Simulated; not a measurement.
# How the atoms of CaH₂O₂ vibrate

Portlandite (CaH₂O₂, space group P3̄m1, No. 164), a = 3.489 Å and c = 4.596 Å. Drawn are two of the zone-centre modes. The arrows give direction and relative size of each atom's displacement. Modes computed with LDA by linear response (a plane-wave cutoff of 420 eV and 6 × 6 × 4 k-points).

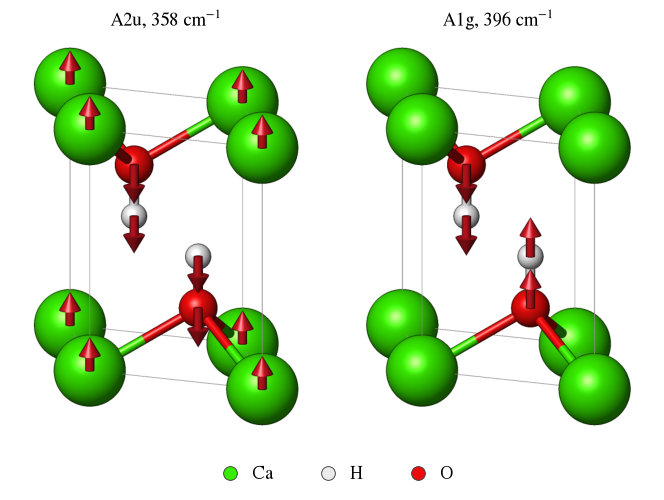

The A2u mode at 358 cm⁻¹: O has 51 % of the kinetic energy. It absorbs infrared light. The A1g mode at 396 cm⁻¹: the Ca atom stays at rest and the H atoms and the O atoms move. It absorbs no infrared light. The electric field that a polar vibration sets up near the zone centre splits off a longitudinal mode at a higher frequency, which isn't drawn here.

Run time: 16 s on 4 threads of Arm Neoverse V1, shared host (DFPT phonons, LDA, CaH2O2, 5 atoms, k-mesh 6×6×4, cutoff 420 eV).
